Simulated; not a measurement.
# VIr3: magnetic order and moments

This session on VIr3 sets out to make a base run at the listed cell, then find which magnetic order is lowest.

Computed with an electronic-structure code (DFT PBE, scalar-relativistic, plane waves, PAW for the base; runs at other levels say so in their headings and inputs, unless a step's input says otherwise).

**1. The system as given**

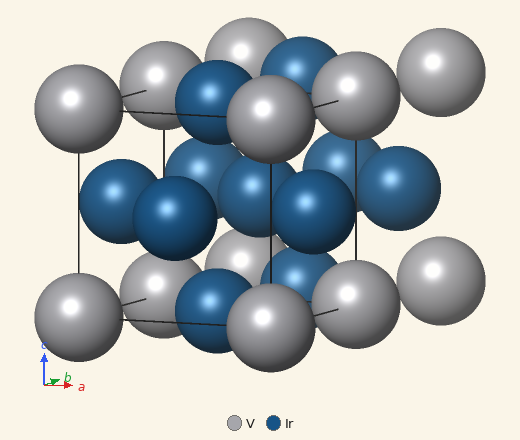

The starting structure, seen slightly off an axis (vanadium grey, iridium blue). 1×2×1 cells are drawn. Atoms on the faces are drawn again on the opposite ones.

Structure file:

```cif
data_structure
_symmetry_space_group_name_H-M 'Pm-3m'
_symmetry_Int_Tables_number 221
_cell_length_a 3.8120
_cell_length_b 3.8120
_cell_length_c 3.8120
_cell_angle_alpha 90.000
_cell_angle_beta 90.000
_cell_angle_gamma 90.000
_cell_volume 55.39
loop_
_atom_site_label
_atom_site_type_symbol
_atom_site_symmetry_multiplicity
_atom_site_Wyckoff_symbol
_atom_site_fract_x
_atom_site_fract_y
_atom_site_fract_z
_atom_site_occupancy
V1 V 1 a 0.00000 0.00000 0.00000 1
Ir1 Ir 3 c 0.00000 0.50000 0.50000 1
```

The structure comes from the Crystallography Open Database; it is used as listed.

**2. A first look at the start**

input.yaml

```yaml
crystal:
  lattice:
    - [3.812, 0.0, 0.0]
    - [0.0, 3.812, 0.0]
    - [0.0, 0.0, 3.812]
  atoms:
    - { symbol: V, position: [0.0, 0.0, 0.0], spin: 2.0 }
    - { symbol: Ir, position: [0.0, 0.5, 0.5] }
    - { symbol: Ir, position: [0.5, 0.0, 0.5] }
    - { symbol: Ir, position: [0.5, 0.5, 0.0] }
basis:
  ecutwfc: 420
kpoints:
  mp_grid: { grid: [6, 6, 6] }
hamiltonian:
  xc: pbe
scf:
  occupations: { method: gaussian, width: 0.1 }
output:
  forces: true
  stress: true
  eigenvalues: true
  populations: true
magnetization:
  spin_polarized: true
```

Started as:

```bash
> dft run input.yaml --threads 1 --pin off --max-ram 2560MiB --backend cpu --events-out ev --progress --plain --runs-dir out
```

Standard output, cut to the lines that bear on the results:

```text
Warning: RAYON_NUM_THREADS=1 ignored (pool sized by the plan → 1); use --threads N
[...]
Pseudopotentials: kind: paw
Pseudopotential: V, paw, valence charge 13, recommended cutoff 420 eV (normal), V.paw
Pseudopotential: Ir, paw, valence charge 17, recommended cutoff 420 eV (normal), Ir.paw
Functional definition: PBE
[...]
Crystal: 4 atoms, lattice volume = 55.393 Å³
Basis set: ecut = 420 eV, 1045 PW (Γ), exchange–correlation on 54×54×54 points (8 copies of the dense FFT grid, shifted against one another)
Bands: 40, of which v1, the nominal top of the filled ones, is band 32 counted from 1 (31 counted from 0)
Symmetry: 48 space group operations
Space group: Pm-3m (ITA 221), of the structure as read, at distance tolerance 3.8e-5 Å
Magnetic group: BNS 221.92 (UNI 1594), of the structure as read, at distance tolerance 3.8e-5 Å
k-points: 20 of 216
[...]
Starting moments: Σ|m| = 2 μB on 1 of 4 sites
[...]
SCF iter   1: F=—  HF=-38721.557573 eV  |F-HF|=—  |Δ(HF+E_count)|=         —  Δρ=7.55e-2 (↑7.55e-2 ↓6.45e-2)  dr2=2.97e0  dr2_m=1.82e0  M=0.167 μB ∫|m|=0.544 μB  β_m=0.30  ethr=3.10e-3  ⟨swp⟩=4.2  Hψ=4867  notcnv=0
[...]
spin=Collinear: Kerker preconditioning applied to the charge; magnetization (m = ρ↑ − ρ↓) channel mixes plain (no charge-response kernel on spin).
[...]
SCF iter  12: F=-38720.273037 eV  HF=-38720.273037 eV  |F-HF|=1.89e-9  |Δ(HF+E_count)|=  6.55e-11  Δρ=7.83e-7 (↑7.83e-7 ↓6.83e-7)  dr2=1.99e-9  dr2_m=1.40e-12  M=0.000 μB ∫|m|=0.000 μB  ethr=1.70e-12  ⟨swp⟩=5.6  Hψ=4533  notcnv=0
[...]
WARN: the starting moments were not kept: the SCF closed with an absolute magnetisation of 4.2e-6 μB, where they sum to 2 μB in size (1 site). That is at most 0.1 of that sum. Measured as dr2_m measures the in/out step, that magnetisation stands 4.3e-12 eV from none, at or under the [...]
SCF converged after 12 iterations
Magnetization: 0.0000 μB (32.0000 up, 32.0000 down)
Absolute magnetization: 0.0000 μB (∫|ρ↑−ρ↓|, with the PAW one-centre terms)
Spin contamination: 0.0000 ħ² per cell (⟨S²⟩ above its minimum at these occupations)
Per-site moments (μB) at R_I (Å): [(2.097644540046605e-6, 1.1118900580767865), (-6.265743436968746e-7, 1.1118900580767865), (-6.26574343279295e-7, 1.1118900580767865), (-6.265743438344085e-7, 1.1118900580767865)]
Free energy (F): -38720.273037 eV
[...]
E sigma→0 (E₀):  -38720.267782 eV
Entropy (-TS):   -0.010509 eV (-2.627 meV/atom)
Fermi energy:    23.782537 eV
[...]
--- Forces (eV/Å), atoms counted from 1 ---
  atom   1  V      0.00000000    -0.00000000    -0.00000000
  atom   2  Ir     0.00000000    -0.00000000     0.00000000
  atom   3  Ir     0.00000000    -0.00000000    -0.00000000
  atom   4  Ir     0.00000000    -0.00000000    -0.00000000
[...]
--- Stress (GPa, compression-positive) ---
        5.790048       0.000000       0.000000
        0.000000       5.790048       0.000000
        0.000000       0.000000       5.790048
  P = ⅓ Tr σ = 5.7900 GPa (57.900 kbar)
--- Band table (eV; the first three rows and the last of 40) ---
[...]
--- Löwdin populations: 4 sites ---
  site symbol       q [e]    m [muB]
     0      V     12.7607     0.0000
     1     Ir     16.8242    -0.0000
     2     Ir     16.8242    -0.0000
     3     Ir     16.8242    -0.0000
  spilling = 0.011980 (of n_electrons = 64.000000)
```

Wall time 8.1 s (1 thread of Arm Neoverse V1, shared host); peak memory 0.39 GiB.

Per atom:

```tsv
atom	Löwdin electrons
V1	12.76
Ir2	16.82
Ir3	16.82
Ir4	16.82
```

The Löwdin counts miss 0.77 of the 64 electrons, which the atomic orbitals do not span, so they are no charges.

The probe gives pressure 5.8 GPa, largest force 0.00 eV/Å, gap on this mesh none (metal). By this gap the next run takes a mesh of 12×12×12.

**3. The base run**

input.yaml, as its differences from that of step 2:

```diff
@@ -6,3 +6,3 @@
   atoms:
-    - { symbol: V, position: [0.0, 0.0, 0.0], spin: 2.0 }
+    - { symbol: V, position: [0.0, 0.0, 0.0] }
     - { symbol: Ir, position: [0.0, 0.5, 0.5] }
@@ -13,3 +13,3 @@
 kpoints:
-  mp_grid: { grid: [6, 6, 6] }
+  mp_grid: { grid: [12, 12, 12] }
 hamiltonian:
@@ -23,3 +23,5 @@
   populations: true
-magnetization:
-  spin_polarized: true
+  write_density: true
+  write_potential: true
+  elf: true
+  volumetric_format: npy
```

Started as:

```bash
> dft run input.yaml --threads 1 --pin off --max-ram 2560MiB --backend cpu --events-out ev --progress --plain --runs-dir out
```

Standard output, cut to the lines that bear on the results:

```text
Warning: RAYON_NUM_THREADS=1 ignored (pool sized by the plan → 1); use --threads N
[...]
[... 4 set-up lines as earlier in the session ...]
[...]
Crystal: 4 atoms, lattice volume = 55.393 Å³
Basis set: ecut = 420 eV, 1045 PW (Γ), exchange–correlation on 54×54×54 points (8 copies of the dense FFT grid, shifted against one another)
Bands: 39, of which v1, the nominal top of the filled ones, is band 32 counted from 1 (31 counted from 0)
[... 2 set-up lines as earlier in the session ...]
k-points: 84 of 1728
[...]
SCF iter   1: F=—  HF=-38720.286264 eV  |F-HF|=—  |Δ(HF+E_count)|=         —  Δρ=1.42e-2  dr2=1.74e-1  ethr=1.77e-3  ⟨swp⟩=4.8  Hψ=10239  notcnv=0
[...]
SCF converged after 7 iterations
Free energy (F): -38720.277806 eV
[...]
E sigma→0 (E₀):  -38720.273397 eV
Entropy (-TS):   -0.008816 eV (-2.204 meV/atom)
Fermi energy:    23.819536 eV
[...]
--- Forces (eV/Å), atoms counted from 1 ---
  atom   1  V     -0.00000000    -0.00000000    -0.00000000
  atom   2  Ir     0.00000000    -0.00000000     0.00000000
  atom   3  Ir     0.00000000    -0.00000000     0.00000000
  atom   4  Ir     0.00000000    -0.00000000     0.00000000
[...]
--- Stress (GPa, compression-positive) ---
        5.810870      -0.000000       0.000000
       -0.000000       5.810870       0.000000
        0.000000       0.000000       5.810870
  P = ⅓ Tr σ = 5.8109 GPa (58.109 kbar)
--- Band table (eV; the first three rows and the last of 84) ---
[...]
--- Löwdin populations: 4 sites ---
  site symbol       q [e]
     0      V     12.7614
     1     Ir     16.8284
     2     Ir     16.8284
     3     Ir     16.8284
  spilling = 0.011772 (of n_electrons = 64.000000)
```

It took 13 s on 1 thread of Arm Neoverse V1, shared host; peak memory 0.41 GiB.

By site:

```tsv
atom	Löwdin electrons
V1	12.76
Ir2	16.83
Ir3	16.83
Ir4	16.83
```

The Löwdin counts miss 0.75 of the 64 electrons, which the atomic orbitals do not span, so they are no charges.

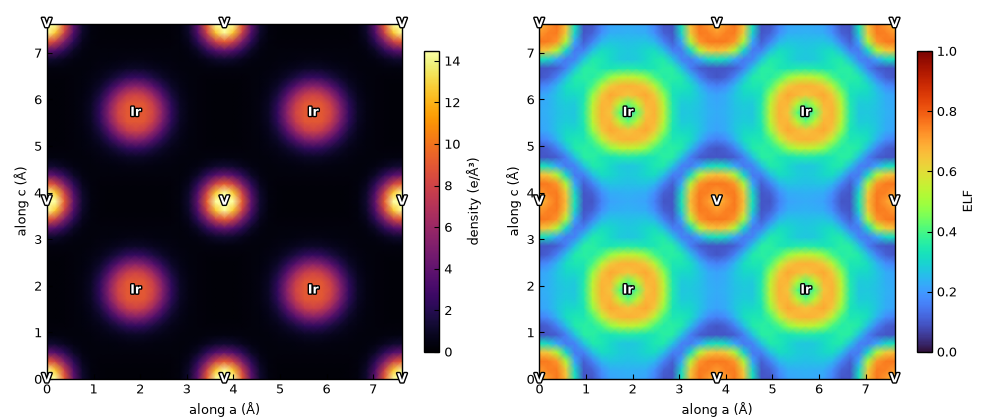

Density (left) and ELF (right) in a lattice plane of the grid's cell (edges 3.81 and 3.81 Å, at 0.000 of the third edge), which holds V and Ir. Only atoms in the plane are labelled; the density scale stops at 14.47 e/Å³. Both are smooth fields of the valence electrons: close to the nuclei they are not physical.

Read-out: -9680.0683 eV/atom at zero smearing, pressure 5.81 GPa and no gap on the mesh.

**4. Magnetic start: large parallel starting moments**

input.yaml, as its differences from that of step 3:

```diff
@@ -6,3 +6,3 @@
   atoms:
-    - { symbol: V, position: [0.0, 0.0, 0.0] }
+    - { symbol: V, position: [0.0, 0.0, 0.0], spin: 3.5 }
     - { symbol: Ir, position: [0.0, 0.5, 0.5] }
@@ -18,2 +18,3 @@
   occupations: { method: gaussian, width: 0.1 }
+  lower_state_search: "off"
 output:
@@ -27 +28,3 @@
   volumetric_format: npy
+magnetization:
+  spin_polarized: true
```

Started as:

```bash
> dft run input.yaml --threads 1 --pin off --max-ram 2560MiB --backend cpu --events-out ev --progress --plain --runs-dir out
```

Standard output, cut to the lines that bear on the results:

```text
Warning: RAYON_NUM_THREADS=1 ignored (pool sized by the plan → 1); use --threads N
[...]
[... 4 set-up lines as earlier in the session ...]
[...]
Crystal: 4 atoms, lattice volume = 55.393 Å³
Basis set: ecut = 420 eV, 1045 PW (Γ), exchange–correlation on 54×54×54 points (8 copies of the dense FFT grid, shifted against one another)
Bands: 41, of which v1, the nominal top of the filled ones, is band 32 counted from 1 (31 counted from 0)
[... 2 set-up lines as earlier in the session ...]
Magnetic group: BNS 221.92 (UNI 1594), of the structure as read, at distance tolerance 3.8e-5 Å
k-points: 84 of 1728
[...]
Starting moments: Σ|m| = 3.5 μB on 1 of 4 sites
[...]
WARN: the starting moments were not kept: the SCF closed with an absolute magnetisation of 1.6e-5 μB, where they sum to 3.5 μB in size (1 site). That is at most 0.1 of that sum. Measured as dr2_m measures the in/out step, that magnetisation stands 8.5e-11 eV from none, at or under the [...]
Per-site moments (μB) at R_I (Å): [(9.399648739553682e-6, 1.1118900580767865), (-1.8022476494788373e-6, 1.1118900580767865), (-1.8022476497474734e-6, 1.1118900580767865), (-1.8022476491290186e-6, 1.1118900580767865)]
Free energy (F): -38720.277806 eV
[...]
E sigma→0 (E₀):  -38720.273398 eV
Entropy (-TS):   -0.008816 eV (-2.204 meV/atom)
Fermi energy:    23.819537 eV
[...]
--- Forces (eV/Å), atoms counted from 1 ---
  atom   1  V     -0.00000000    -0.00000000     0.00000000
  atom   2  Ir     0.00000000    -0.00000000     0.00000000
  atom   3  Ir     0.00000000    -0.00000000     0.00000000
  atom   4  Ir    -0.00000000    -0.00000000    -0.00000000
[...]
--- Stress (GPa, compression-positive) ---
        5.810966       0.000000       0.000000
        0.000000       5.810966       0.000000
        0.000000       0.000000       5.810966
  P = ⅓ Tr σ = 5.8110 GPa (58.110 kbar)
--- Band table (eV; the first three rows and the last of 168) ---
[...]
--- Löwdin populations: 4 sites ---
  site symbol       q [e]    m [muB]
     0      V     12.7613     0.0000
     1     Ir     16.8284    -0.0000
     2     Ir     16.8284    -0.0000
     3     Ir     16.8284    -0.0000
  spilling = 0.011772 (of n_electrons = 64.000000)
```

Wall time 46 s (1 thread of Arm Neoverse V1, shared host); peak memory 0.51 GiB.

Per atom:

```tsv
atom	Löwdin electrons
V1	12.76
Ir2	16.83
Ir3	16.83
Ir4	16.83
```

The Löwdin counts miss 0.75 of the 64 electrons, which the atomic orbitals do not span, so they are no charges.

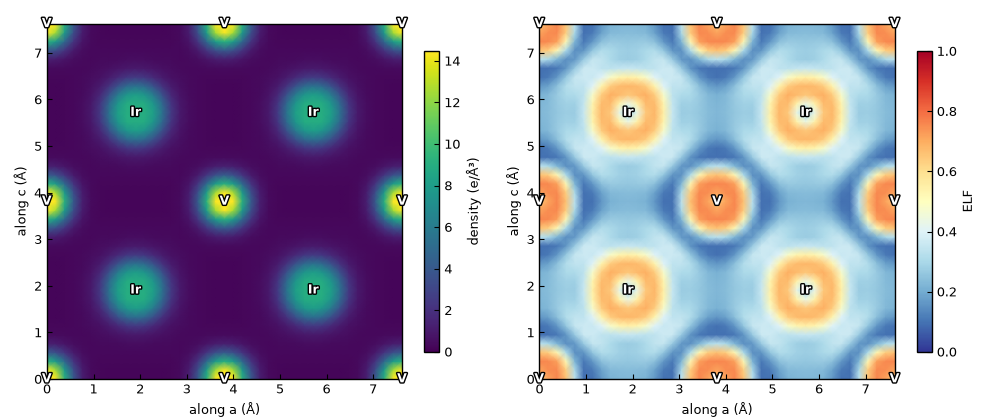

Density (left) and ELF (right) in a lattice plane of the grid's cell (edges 3.81 and 3.81 Å, at 0.000 of the third edge), which holds V and Ir. Only atoms in the plane are labelled; the density scale stops at 14.47 e/Å³. Both are smooth fields of the valence electrons: close to the nuclei they are not physical.

Result: -9680.0683 eV/atom at zero smearing, pressure 5.81 GPa and no gap on the mesh. The moments have vanished. The log warns that the starting moments were lost.

(Part 1 of 2 ends here.)
